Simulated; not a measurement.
# Band structure of AlN

AlN in the hexagonal space group P6₃/mmc, with a = 3.276 Å and c = 4.102 Å. The bands below were computed with LDA (a plane-wave cutoff of 420 eV and 9 × 9 × 6 k-points). Dots are the computed points. Zero is the top of the valence band.

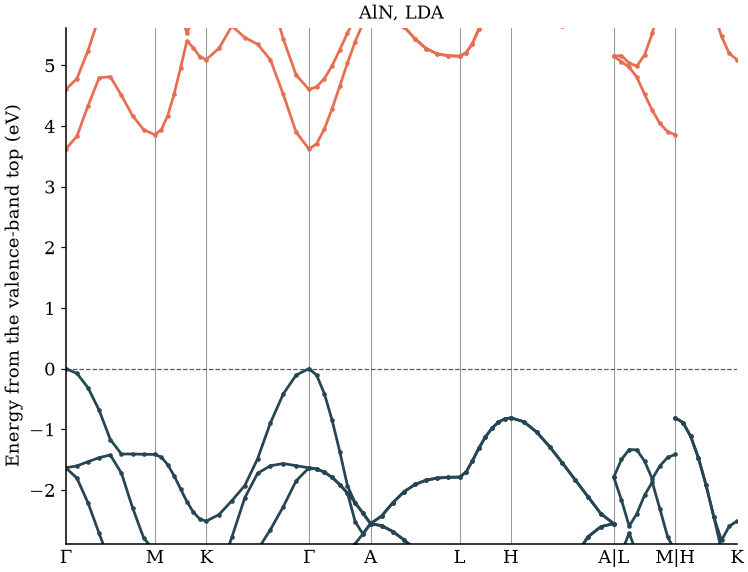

## Read from the plot

1. Where on the path is the highest filled state?
2. Where is the bottom of the conduction band?
3. Is the gap on this path direct, and how large is it?

## Answers

1. At Γ.
2. At Γ.
3. Direct, 3.62 eV.

Gaps from LDA tend to fall short of measured ones, often by a third or more. This is not the usual form of AlN, which has the space group P6₃mc.

What the underlying runs cost (LDA, AlN, 4 atoms, k-mesh 9×9×6, cutoff 420 eV), all on 2 threads of Arm Neoverse V2, shared host:

| run | dense mesh | wall time |
| --- | --- | --- |
| cell relaxation | – | 1.4 s |
| SCF, dense-mesh levels and bands, from a saved state | 24×24×14 | 4.9 s |
